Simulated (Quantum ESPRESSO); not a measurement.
# Zone-centre vibrations of CdS

Hawleyite (CdS), cubic, space group F4̄3m (No. 216); a = 5.909 Å. Zone-centre modes computed with optB88-vdW in Quantum ESPRESSO (a plane-wave cutoff of 544 eV and 8 × 8 × 8 k-points), at the computed lattice constants. Each line is drawn with a width of 8 cm⁻¹, chosen for the plot; the lines are those of transverse modes, and the longitudinal ones of polar modes lie higher.

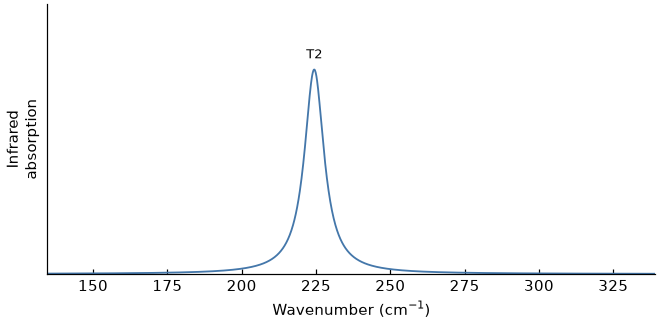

With two atoms in the primitive cell there are 3 optical modes. The two transverse ones lie at 224.4 cm⁻¹; the longitudinal one is lifted by its electric field.

Wall times in the study that this comes from, which may hold more runs than are used here (optB88-vdW, CdS, 2 atoms, k-mesh 8×8×8, cutoff 40 Ry), on shared hosts:

| program | run | hardware | wall time |
| --- | --- | --- | --- |
| Quantum ESPRESSO's pw.x | SCF | 4 MPI ranks of Arm Neoverse V1 | 22 s |
| Quantum ESPRESSO's ph.x | phonons by linear response | 4 MPI ranks of Arm Neoverse V1 | 1.9 min |
| Quantum ESPRESSO's dynmat.x | zone-centre modes, IR and Raman | 1 thread of Arm Neoverse V1 | 0.45 s |

Each time is that of one step. Some steps read the files of earlier runs, which need not all be listed here.

[This study's Quantum ESPRESSO runs used version 7.5.]
